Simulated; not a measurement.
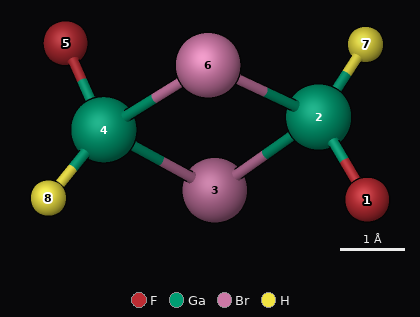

**Figure 1.** The input geometry (ball-and-stick view, seen at a tilt; atoms are numbered from 1 in the order of the input). Sticks mark near contacts. Bond lengths as drawn: Br–Ga 2.48 Å, F–Ga 1.75 Å and Ga–H 1.54 Å.

## Molecular dynamics, with input and output: Ga2H2Br2F2 (part 1 of 2)

Ga2H2Br2F2, SMILES [F][GaH-]1[Br+][GaH-]([F])[Br+]1, computed with RKS BLYP/6-31G*.

The geometry comes from this level: PBE0-D4/def2-TZVP. Figures and captions count atoms from 1; the log counts them from 0 in places.

**What the program printed**
```
Functional definition: BLYP
  name "BLYP"
  cite "Becke, Phys. Rev. A 38, 3098 (1988) doi:10.1103/PhysRevA.38.3098"
  cite "Lee, Yang & Parr, Phys. Rev. B 37, 785 (1988) doi:10.1103/PhysRevB.37.785"
  parameter beta = 0.0042
  parameter a = 0.04918
  parameter b = 0.132
  parameter c = 0.2533
  parameter d = 0.349
  exchange = b88_x(beta = beta)
  correlation = lyp_c(a = a, b = b, c = c, d = d)
1836 factors; their error is unknown
mean field evaluation 1: about -250287.7063 eV, gradient 6.7e1 eV
mean field evaluation 2: about -250207.7435 eV, gradient 2.3e2 eV
mean field evaluation 4: about -250293.6729 eV, gradient 1.6e1 eV
mean field evaluation 8: about -250293.9560 eV, gradient 2.8e-1 eV
mean field evaluation 16: about -250293.9164 eV, gradient 1.8e-4 eV
mean field -250293.91636739 eV, -9198.1317711915 hartree, gradient 7.7e-5 eV, S^2 0.000000; 0 other end points of the search recorded, 0 dependent functions left out
the calculation of the forces begins
reference -250293.91680156 eV, -9198.1317871472 hartree; 76, 76 occupied and 98, 98 virtual orbitals, 1836 factors
md step     0: t =     0.00 fs  T =   700.0 K  F+E_penalty+E_count = -250293.91636739 eV  E_kin = 0.542892 eV  conserved = -250293.37347539 eV  (28 SCF iters)
these checks for a lower state are left out or cut short: starts, cluster_reference, orbital_swaps, neighbouring_geometries, increment
1836 factors; their error is unknown
mean field -250293.90336765 eV, -9198.1312934600 hartree, gradient 9.5e-6 eV, S^2 0.000000; 0 other end points of the search recorded, 0 dependent functions left out
the calculation of the forces begins
reference -250293.90380158 eV, -9198.1313094065 hartree; 76, 76 occupied and 98, 98 virtual orbitals, 1836 factors
md step     1: t =     1.00 fs  T =   683.7 K  F+E_penalty+E_count = -250293.90336765 eV  E_kin = 0.530232 eV  conserved = -250293.37313594 eV  (30 SCF iters)
[... from here on the SCF iterations and repeated set-up lines of each step are left out, up to the last step ...]
md step     2: t =     2.00 fs  T =   644.9 K  F+E_penalty+E_count = -250293.87251841 eV  E_kin = 0.500146 eV  conserved = -250293.37237195 eV  (30 SCF iters)
md step     3: t =     3.00 fs  T =   597.6 K  F+E_penalty+E_count = -250293.83508602 eV  E_kin = 0.463448 eV  conserved = -250293.37163804 eV  (30 SCF iters)
md step     4: t =     4.00 fs  T =   555.9 K  F+E_penalty+E_count = -250293.80231715 eV  E_kin = 0.431118 eV  conserved = -250293.37119963 eV  (30 SCF iters)
md step     5: t =     5.00 fs  T =   528.7 K  F+E_penalty+E_count = -250293.78115872 eV  E_kin = 0.410061 eV  conserved = -250293.37109748 eV  (30 SCF iters)
md step     6: t =     6.00 fs  T =   518.4 K  F+E_penalty+E_count = -250293.77332379 eV  E_kin = 0.402064 eV  conserved = -250293.37125985 eV  (30 SCF iters)
md step     7: t =     7.00 fs  T =   521.7 K  F+E_penalty+E_count = -250293.77623595 eV  E_kin = 0.404624 eV  conserved = -250293.37161224 eV  (30 SCF iters)
md step     8: t =     8.00 fs  T =   531.4 K  F+E_penalty+E_count = -250293.78422998 eV  E_kin = 0.412125 eV  conserved = -250293.37210476 eV  (30 SCF iters)
md step     9: t =     9.00 fs  T =   537.6 K  F+E_penalty+E_count = -250293.78958649 eV  E_kin = 0.416945 eV  conserved = -250293.37264170 eV  (30 SCF iters)
md step    10: t =    10.00 fs  T =   530.4 K  F+E_penalty+E_count = -250293.78435491 eV  E_kin = 0.411369 eV  conserved = -250293.37298588 eV  (30 SCF iters)
md step    11: t =    11.00 fs  T =   504.6 K  F+E_penalty+E_count = -250293.76416028 eV  E_kin = 0.391364 eV  conserved = -250293.37279588 eV  (30 SCF iters)
md step    12: t =    12.00 fs  T =   465.8 K  F+E_penalty+E_count = -250293.73315099 eV  E_kin = 0.361224 eV  conserved = -250293.37192671 eV  (30 SCF iters)
md step    13: t =    13.00 fs  T =   431.3 K  F+E_penalty+E_count = -250293.70535930 eV  E_kin = 0.334488 eV  conserved = -250293.37087147 eV  (30 SCF iters)
md step    14: t =    14.00 fs  T =   420.6 K  F+E_penalty+E_count = -250293.69679495 eV  E_kin = 0.326216 eV  conserved = -250293.37057878 eV  (30 SCF iters)
md step    15: t =    15.00 fs  T =   438.8 K  F+E_penalty+E_count = -250293.71174232 eV  E_kin = 0.340328 eV  conserved = -250293.37141437 eV  (30 SCF iters)
md step    16: t =    16.00 fs  T =   470.7 K  F+E_penalty+E_count = -250293.73770556 eV  E_kin = 0.365063 eV  conserved = -250293.37264239 eV  (30 SCF iters)
md step    17: t =    17.00 fs  T =   493.3 K  F+E_penalty+E_count = -250293.75584925 eV  E_kin = 0.382548 eV  conserved = -250293.37330149 eV  (30 SCF iters)
md step    18: t =    18.00 fs  T =   492.6 K  F+E_penalty+E_count = -250293.75516943 eV  E_kin = 0.382056 eV  conserved = -250293.37311318 eV  (30 SCF iters)
md step    19: t =    19.00 fs  T =   470.5 K  F+E_penalty+E_count = -250293.73732966 eV  E_kin = 0.364904 eV  conserved = -250293.37242558 eV  (30 SCF iters)
md step    20: t =    20.00 fs  T =   438.8 K  F+E_penalty+E_count = -250293.71205462 eV  E_kin = 0.340338 eV  conserved = -250293.37171697 eV  (30 SCF iters)
md step    21: t =    21.00 fs  T =   410.9 K  F+E_penalty+E_count = -250293.68998907 eV  E_kin = 0.318714 eV  conserved = -250293.37127492 eV  (30 SCF iters)
md step    22: t =    22.00 fs  T =   395.7 K  F+E_penalty+E_count = -250293.67803866 eV  E_kin = 0.306885 eV  conserved = -250293.37115388 eV  (30 SCF iters)
md step    23: t =    23.00 fs  T =   395.7 K  F+E_penalty+E_count = -250293.67820492 eV  E_kin = 0.306923 eV  conserved = -250293.37128142 eV  (30 SCF iters)
md step    24: t =    24.00 fs  T =   408.6 K  F+E_penalty+E_count = -250293.68849585 eV  E_kin = 0.316919 eV  conserved = -250293.37157679 eV  (30 SCF iters)
md step    25: t =    25.00 fs  T =   428.3 K  F+E_penalty+E_count = -250293.70414560 eV  E_kin = 0.332147 eV  conserved = -250293.37199826 eV  (30 SCF iters)
md step    26: t =    26.00 fs  T =   446.1 K  F+E_penalty+E_count = -250293.71846838 eV  E_kin = 0.345984 eV  conserved = -250293.37248436 eV  (30 SCF iters)
md step    27: t =    27.00 fs  T =   452.9 K  F+E_penalty+E_count = -250293.72409095 eV  E_kin = 0.351223 eV  conserved = -250293.37286759 eV  (30 SCF iters)
md step    28: t =    28.00 fs  T =   442.1 K  F+E_penalty+E_count = -250293.71574883 eV  E_kin = 0.342894 eV  conserved = -250293.37285458 eV  (30 SCF iters)
md step    29: t =    29.00 fs  T =   415.7 K  F+E_penalty+E_count = -250293.69460413 eV  E_kin = 0.322371 eV  conserved = -250293.37223272 eV  (30 SCF iters)
these checks for a lower state are left out or cut short: starts, cluster_reference, orbital_swaps, neighbouring_geometries, increment
1836 factors; their error is unknown
mean field -250293.67083398 eV, -9198.1227480052 hartree, gradient 2.0e-5 eV, S^2 0.000000; 0 other end points of the search recorded, 0 dependent functions left out
the calculation of the forces begins
reference -250293.67126748 eV, -9198.1227639360 hartree; 76, 76 occupied and 98, 98 virtual orbitals, 1836 factors
1836 factors; their error is unknown
mean field evaluation 256: about -250293.6588 eV, gradient 5.3e0 eV
mean field -250293.67083398 eV, -9198.1227480052 hartree, gradient 2.0e-5 eV, S^2 0.000000; 1 other end points of the search recorded, 0 dependent functions left out
the calculation of the forces begins
reference -250293.67126748 eV, -9198.1227639360 hartree; 76, 76 occupied and 98, 98 virtual orbitals, 1836 factors
md step    30: t =    30.00 fs  T =   386.3 K  F+E_penalty+E_count = -250293.67083398 eV  E_kin = 0.299571 eV  conserved = -250293.37126282 eV  (30 SCF iters)
```

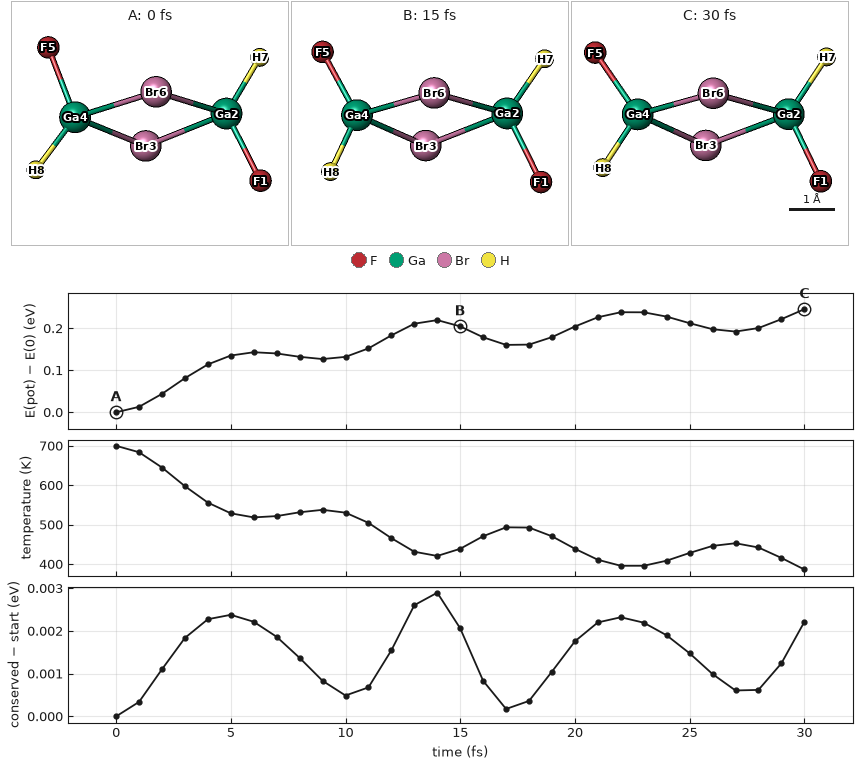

**Figure 2.** Frames of the molecular dynamics (ball-and-stick, seen at a tilt) above the curves, on which the letters mark them. The trajectory kept here has 31 frames over 30 fs. The temperature starts at 700 K, ranges from 386 to 700 K and averages 437 K over the second half. The potential energy ends 0.246 eV above its first value. The conserved quantity stays within 0.0029 eV. After an unweighted best fit of the last frame on the first, the root-mean-square displacement is 0.16 Å, and F5 has moved furthest (0.32 Å).

```
Total energy: -250293.67126748 eV, -9198.1227639360 hartree
Atom 0 at     2.005503    -0.939090     1.872840 Å, force     0.077257    -0.001346    -0.229068 eV/Å
Atom 1 at     1.686645    -0.454487     0.190660 Å, force     0.514471     0.081828     0.155928 eV/Å
Atom 2 at    -0.324915    -1.704858    -0.514028 Å, force     0.105740    -0.507064    -0.204482 eV/Å
Atom 3 at    -1.561417     0.472665    -0.208552 Å, force    -1.248344    -0.230278    -2.366339 eV/Å
Atom 4 at    -2.138773     0.815249    -1.930459 Å, force     0.660034    -0.051877     1.251970 eV/Å
Atom 5 at     0.235454     1.674122     0.679531 Å, force     1.196459     0.911929     0.227806 eV/Å
Atom 6 at     2.825078    -0.213384    -0.900762 Å, force    -0.373781    -0.041605     0.304742 eV/Å
Atom 7 at    -2.613284     0.272730     0.824748 Å, force    -0.931836    -0.161587     0.859442 eV/Å
Dipole moment:     0.268778     0.021497     0.048835 e Å
```

**Trajectory as extended XYZ (Å, eV, eV/Å), 31 frames, from step=0 to step=30**
```
8
Properties=species:S:1:pos:R:3:forces:R:3 step=0 time_fs=0.0 energy=-250293.91637 temperature=700.0
F     2.0077   -0.9828    1.8002    0.2437  -0.2328   0.5559
Ga    1.6385   -0.3739    0.2030    0.2976   0.0249  -0.2342
Br   -0.3334   -1.7035   -0.4930   -0.1530  -0.7734  -0.2293
Ga   -1.6465    0.3769   -0.2072   -0.3235  -0.0104   0.2122
F    -1.8430    0.9656   -1.8428   -0.1826   0.2280  -0.5736
Br    0.2935    1.6607    0.6434    0.1323   0.7547   0.2870
H     2.6608   -0.1798   -0.9350    0.1878   0.0230  -0.1712
H    -2.7776    0.2368    0.8315   -0.2023  -0.0140   0.1533
8
Properties=species:S:1:pos:R:3:forces:R:3 step=1 time_fs=1.0 energy=-250293.90337 temperature=683.7
F     2.0071   -0.9817    1.8041    0.2216  -0.1988   0.4754
Ga    1.6392   -0.3762    0.2016    0.1909  -0.0282  -0.0064
Br   -0.3330   -1.7021   -0.4932   -0.1450  -0.7920  -0.2372
Ga   -1.6415    0.3812   -0.2095   -0.6830  -0.1680   0.7834
F    -1.8511    0.9574   -1.8383   -0.2242   0.3116  -0.7880
Br    0.2903    1.6595    0.6441    0.1928   0.7781   0.2887
H     2.6580   -0.1908   -0.9245    0.3095   0.0554  -0.3107
H    -2.7775    0.2276    0.8747    0.1373   0.0418  -0.2052
8
Properties=species:S:1:pos:R:3:forces:R:3 step=2 time_fs=2.0 energy=-250293.87252 temperature=644.9
F     2.0066   -0.9807    1.8083    0.1993  -0.1630   0.3887
Ga    1.6399   -0.3785    0.2002    0.1216  -0.0740   0.1826
Br   -0.3327   -1.7008   -0.4934   -0.1367  -0.8084  -0.2447
Ga   -1.6366    0.3855   -0.2116   -0.9641  -0.3169   1.2920
F    -1.8592    0.9494   -1.8343   -0.2666   0.3898  -0.9953
Br    0.2871    1.6583    0.6448    0.2542   0.8009   0.2902
H     2.6581   -0.2012   -0.9170    0.3925   0.0790  -0.4050
H    -2.7761    0.2189    0.9160    0.3999   0.0928  -0.5085
8
Properties=species:S:1:pos:R:3:forces:R:3 step=3 time_fs=3.0 energy=-250293.83509 temperature=597.6
F     2.0062   -0.9797    1.8127    0.1775  -0.1266   0.2976
Ga    1.6407   -0.3808    0.1988    0.1072  -0.1094   0.3110
Br   -0.3324   -1.6996   -0.4937   -0.1274  -0.8227  -0.2519
Ga   -1.6319    0.3897   -0.2135   -1.1594  -0.4501   1.7117
F    -1.8675    0.9416   -1.8307   -0.3076   0.4602  -1.1883
Br    0.2839    1.6573    0.6456    0.3166   0.8230   0.2913
H     2.6620   -0.2109   -0.9133    0.4178   0.0910  -0.4340
H    -2.7709    0.2110    0.9523    0.5754   0.1345  -0.7373
8
Properties=species:S:1:pos:R:3:forces:R:3 step=4 time_fs=4.0 energy=-250293.80232 temperature=555.9
F     2.0059   -0.9789    1.8172    0.1569  -0.0901   0.2041
Ga    1.6415   -0.3831    0.1975    0.1541  -0.1334   0.3706
Br   -0.3321   -1.6985   -0.4940   -0.1169  -0.8350  -0.2590
Ga   -1.6273    0.3939   -0.2153   -1.2766  -0.5631   2.0323
F    -1.8760    0.9340   -1.8278   -0.3455   0.5204  -1.3596
Br    0.2808    1.6564    0.6464    0.3801   0.8446   0.2919
H     2.6699   -0.2197   -0.9138    0.3786   0.0916  -0.3916
H    -2.7601    0.2045    0.9817    0.6692   0.1650  -0.8886
8
Properties=species:S:1:pos:R:3:forces:R:3 step=5 time_fs=5.0 energy=-250293.78116 temperature=528.7
F     2.0056   -0.9780    1.8219    0.1377  -0.0544   0.1098
Ga    1.6423   -0.3855    0.1962    0.2545  -0.1480   0.3696
Br   -0.3318   -1.6975   -0.4943   -0.1051  -0.8453  -0.2661
Ga   -1.6229    0.3980   -0.2167   -1.3267  -0.6533   2.2493
F    -1.8846    0.9267   -1.8256   -0.3782   0.5685  -1.5022
Br    0.2777    1.6556    0.6472    0.4447   0.8657   0.2920
H     2.6814   -0.2277   -0.9181    0.2828   0.0831  -0.2879
H    -2.7430    0.1995    1.0025    0.6903   0.1837  -0.9645
8
Properties=species:S:1:pos:R:3:forces:R:3 step=6 time_fs=6.0 energy=-250293.77332 temperature=518.4
F     2.0055   -0.9772    1.8266    0.1198  -0.0199   0.0162
Ga    1.6431   -0.3879    0.1950    0.3892  -0.1565   0.3286
Br   -0.3315   -1.6966   -0.4947   -0.0918  -0.8538  -0.2732
Ga   -1.6187    0.4020   -0.2178   -1.3178  -0.7185   2.3578
F    -1.8934    0.9197   -1.8241   -0.4041   0.6031  -1.6099
Br    0.2747    1.6549    0.6481    0.5105   0.8866   0.2916
H     2.6957   -0.2348   -0.9251    0.1497   0.0694  -0.1451
H    -2.7193    0.1963    1.0141    0.6446   0.1895  -0.9660
8
Properties=species:S:1:pos:R:3:forces:R:3 step=7 time_fs=7.0 energy=-250293.77624 temperature=521.7
F     2.0053   -0.9765    1.8313    0.1030   0.0130  -0.0752
Ga    1.6440   -0.3903    0.1938    0.5353  -0.1624   0.2723
Br   -0.3312   -1.6958   -0.4951   -0.0773  -0.8608  -0.2804
Ga   -1.6147    0.4059   -0.2186   -1.2532  -0.7565   2.3498
F    -1.9025    0.9129   -1.8234   -0.4216   0.6235  -1.6783
Br    0.2717    1.6543    0.6490    0.5773   0.9076   0.2907
H     2.7113   -0.2413   -0.9335    0.0029   0.0544   0.0105
H    -2.6893    0.1948    1.0165    0.5335   0.1812  -0.8894
8
Properties=species:S:1:pos:R:3:forces:R:3 step=8 time_fs=8.0 energy=-250293.78423 temperature=531.4
F     2.0053   -0.9757    1.8359    0.0871   0.0440  -0.1633
Ga    1.6449   -0.3927    0.1927    0.6717  -0.1685   0.2228
Br   -0.3310   -1.6951   -0.4955   -0.0618  -0.8666  -0.2876
Ga   -1.6108    0.4097   -0.2191   -1.1318  -0.7652   2.2149
F    -1.9117    0.9065   -1.8236   -0.4292   0.6296  -1.7048
Br    0.2688    1.6538    0.6500    0.6451   0.9286   0.2896
H     2.7270   -0.2473   -0.9418   -0.1359   0.0413   0.1553
H    -2.6543    0.1952    1.0103    0.3547   0.1567  -0.7270
8
Properties=species:S:1:pos:R:3:forces:R:3 step=9 time_fs=9.0 energy=-250293.78959 temperature=537.6
F     2.0053   -0.9748    1.8405    0.0718   0.0728  -0.2472
Ga    1.6460   -0.3952    0.1916    0.7832  -0.1765   0.1956
Br   -0.3307   -1.6945   -0.4960   -0.0457  -0.8711  -0.2945
Ga   -1.6071    0.4134   -0.2192   -0.9520  -0.7430   1.9447
F    -1.9211    0.9004   -1.8247   -0.4263   0.6223  -1.6888
Br    0.2660    1.6534    0.6509    0.7137   0.9499   0.2883
H     2.7414   -0.2528   -0.9486   -0.2507   0.0319   0.2729
H    -2.6159    0.1970    0.9972    0.1061   0.1137  -0.4710
8
Properties=species:S:1:pos:R:3:forces:R:3 step=10 time_fs=10.0 energy=-250293.78436 temperature=530.4
F     2.0053   -0.9740    1.8450    0.0568   0.0993  -0.3262
Ga    1.6472   -0.3976    0.1905    0.8603  -0.1871   0.1999
Br   -0.3305   -1.6941   -0.4965   -0.0293  -0.8743  -0.3010
Ga   -1.6036    0.4170   -0.2191   -0.7189  -0.6909   1.5422
F    -1.9308    0.8947   -1.8266   -0.4129   0.6027  -1.6320
Br    0.2633    1.6532    0.6520    0.7823   0.9713   0.2872
H     2.7534   -0.2581   -0.9528   -0.3318   0.0271   0.3532
H    -2.5765    0.1999    0.9796   -0.2066   0.0518  -0.1234
```

A run of the calculation behind this (8 atoms in its input) needed 79 s of wall time on 4 threads of Arm Neoverse V2. The command was `dft run in.yaml --threads 4 --pin off --events-out ev --progress --plain --max-ram 10444MiB`. The host was shared with other jobs. The program was a development build.
